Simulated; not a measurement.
# Predicting a coupling of MnO2 from a short series in isotropic strain

One exchange coupling of MnO2 was computed for several values of isotropic strain. Fit a simple law to all rows but one, and predict the row left out.

Main program and level: unnamed code; PBEsol with U = 4 eV on Mn d; plane-wave spin-polarised DFT, collinear, PAW, exchange couplings from one run's states; PAW set soft_1.

## Step 1: The structure

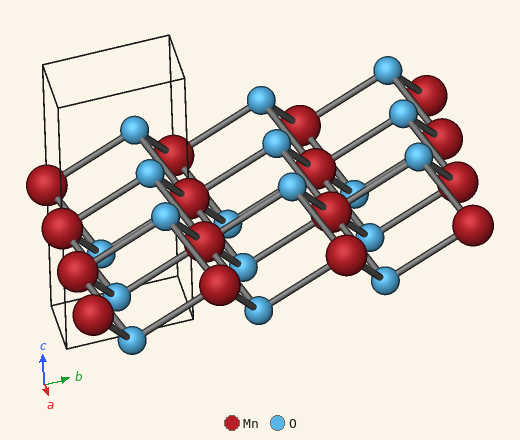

The starting structure, seen slightly off an axis (manganese red, oxygen blue). 3×3×1 cells are drawn. Some periodic images of atoms are drawn too.

## Step 2: The reference run

Contents of input.yaml:

```yaml
crystal:
  lattice:
    - [2.8565781804, 0.0, 0.0]
    - [-1.4282890902, 2.4738692722, 0.0]
    - [0.0, 0.0, 4.6013740589]
  atoms:
    - { symbol: Mn, position: [0.0, 0.0, 0.5], spin: 2.8 }
    - { symbol: O, position: [0.66666667, 0.33333333, 0.29370743] }
    - { symbol: O, position: [0.33333333, 0.66666667, 0.70629257] }
magnetization:
  spin_polarized: true
kpoints:
  mp_grid: { grid: [12, 12, 6] }
  band_path:
    path:
      - [0.0, 0.0, 0.0]
      - [0.5, 0.0, 0.0]
      - [0.3333333333, 0.3333333333, 0.0]
      - [0.0, 0.0, 0.0]
      - [0.0, 0.0, 0.5]
      - [0.5, 0.0, 0.5]
      - [0.3333333333, 0.3333333333, 0.5]
    npoints: 11
hamiltonian:
  xc: pbesol
  hubbard:
    sites: [{ species: Mn, l: d, u_eff: 4.0, starting_ns: occupation_matrices }]
  pseudopotentials: { kind: paw, paw: { folder: soft_1 }, xc_functional: pbe }
scf:
  occupations: { method: fermi_dirac, width: 0.05 }
  lower_state_search: "off"
output:
  write_bands: true
  eigenstates:
    nscf_kmesh: { grid: [12, 12, 6] }
    top_band: c28
    exchange_couplings: { magnetic: [{ species: Mn }] }
checkpoint:
  read: ground.run
```

Launch:

```console
$ dft run input.yaml --threads 4 --pin off --max-ram 8192MiB --backend cpu --events-out ev --progress --plain --runs-dir out
```

Numbers of over 12 decimals in the logs are rounded to 6 here.

Log:

```text
[...]
k-point 0 ↑: bands = [... 10 lower, 3.4677, 6.4070, 6.5739, 6.5739, 6.8679, 10.4645, 10.4645, 14.8130, ... 1 higher]
  k-point 1 ↑: bands = [... 10 lower, 3.4661, 6.1723, 6.5625, 6.5625, 6.8935, 10.4776, 10.4776, 15.1635, ... 1 higher]
  k-point 2 ↑: bands = [... 10 lower, 3.4630, 5.7320, 6.5407, 6.5407, 6.9104, 10.5042, 10.5042, 16.0345, ... 1 higher]
  k-point 99 ↓: bands = [... 10 lower, 5.2337, 5.2337, 10.4931, 10.9593, 10.9593, 12.0200, 12.0200, 20.5016, ... 1 higher]
Occupation matrices written to <dir>
[key lines of the parts left out:]
SCF converged after 13 iterations
Magnetization: 3.0000 μB (15.0000 up, 12.0000 down)
Free energy (F): -4987.738141 eV
Fermi energy:    8.157855 eV
```

Elapsed: 1.8 min, on 4 threads of Arm Neoverse V2, shared host; peak memory 1 GiB; 7.2 min of CPU time.

The state is ferromagnetic, the couplings are taken by the formula for constrained moments, and E = −Σ J_ij e_i·e_j over ordered pairs of unit vectors. The series follows the Mn–Mn pairs at 2.86 Å that are the strongest in this run. The other runs scale the cell and the atoms with it by 1 + ε, without relaxing, and converge the same order anew.

## Step 3: The series

| strain ε (%) | J (meV) | mean-field temperature (K) | largest moment (μB) | cheapest rotation on the mesh | gap |
| --- | --- | --- | --- | --- | --- |
| -4 | 3.864 | 143 | 2.55 | not negative | open |
| -2 | 5.569 | 231 | 2.65 | not negative | open |
| -1 | 6.344 | 271 | 2.70 | not negative | open |
| 0 | 7.11 | 311 | 2.76 | not negative | open |
| +1 | 7.893 | 350 | 2.82 | not negative | open |
| +2 | ? | ? | ? | ? | ? |
| +4 | 10.47 | 480 | 3.02 | not negative | open |

The cheapest rotation is the lowest energy of a small turn of the moments; a negative one marks a state that is not the lowest by its couplings. Wanted: J at strain ε = +2 %.

## Step 4: The fit

J is a net of several terms, and no law is assured; as a first guess try a power of the distance, |J| ∝ d^(−n), a straight line of ln|J| against ln(1 + ε): ln|J| = a + b ln(1 + ε), with n = −b.

| x = ln(1 + ε) | y = ln\|J\| | x − x̄ | y − ȳ | fit |
| --- | --- | --- | --- | --- |
| -0.04082 | 1.352 | -0.0372 | -0.530 | 1.429 |
| -0.02020 | 1.717 | -0.0166 | -0.165 | 1.681 |
| -0.01005 | 1.848 | -0.00640 | -0.0346 | 1.804 |
| 0 | 1.962 | 0.00365 | 0.0794 | 1.927 |
| 0.009950 | 2.066 | 0.0136 | 0.184 | 2.048 |
| 0.03922 | 2.349 | 0.0429 | 0.466 | 2.404 |

With x̄ = -0.003651 and ȳ = 1.882, least squares gives b = Σ(x − x̄)(y − ȳ)/Σ(x − x̄)² = 12.18 and a = ȳ − b x̄ = 1.927. At x = 0.01980 the line gives y = 2.168, so J = 8.74 meV.

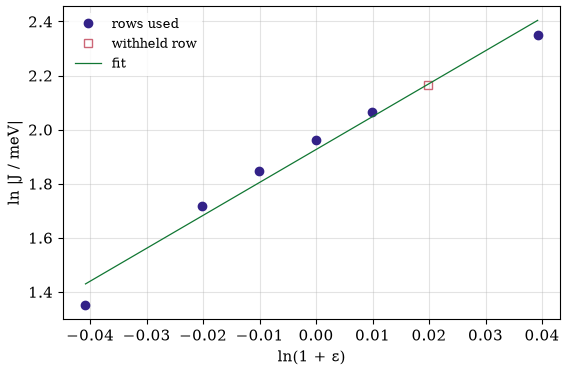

The straight-line fit, with the withheld run beside it.

## Step 5: What came out

```
J predicted by the fit                     : 8.74 meV
J of the withheld run                      : 8.71 meV
mean-field temperature of the withheld run : 392 K
largest moment of the withheld run         : 2.89 μB
its cheapest rotation and gap              : not negative, open
```

What this shows: The fit predicts 8.74 meV, and the withheld run gave 8.71 meV: a miss of under 1 %. The line holds the rows used within 9 % of J, so the simple law is only rough over this range. No exponent is read from so poor a fit.

To bear in mind: Computed site moments are counted inside spheres whose size follows the cell. Atoms were strained with the cell and not relaxed. Temperatures are mean-field values for classical spins, which lie above the model's own transition. Against total energies, these couplings put the other orders at 1.1 meV («antiferro q=(0,0,1/2) +−», self-consistent 1.1), 58 meV («antiferro q=(0,1/2,1/2) +−», self-consistent 58) and 59 meV («antiferro q=(0,1/2,0) +−», self-consistent 58) a magnetic atom above «ferro +» (free energies at a smearing of 0.05 eV; pairs out to 11.4 Å, the last 1 Å of which moves the sums by up to 0.0085 meV; q in fractions of the reciprocal vectors of the smallest cell). The cell is a computed entry of a database, at its computed volume; whether it is the phase that this substance takes at low temperature was not checked, so the results belong to this structure alone. Left out of this account: 1 Monte Carlo run that failed a check (kept pairs that miss the full mean field or do not join the spins in all directions, a cold end out of equilibrium, or a doubtful anisotropy). The program's own search for lower states was off in the run that this rests on.

[Logs and program files are shortened in this print: banners, set-up blocks, solver, clock and traceback lines can be left out without a mark of their own.]

[Logs are printed without paths, hosts, clocks, repeated set-up lines and the standing remarks that a program may print on its own settings, such as how far it seeks lower states.]

[Hosts, paths, dates, database ids (printed as entryN), source tags and the programs' standing remarks are cut or masked in the printed files.]

[Where a cell is said to come from a database of computed structures, the database is the Materials Project.]
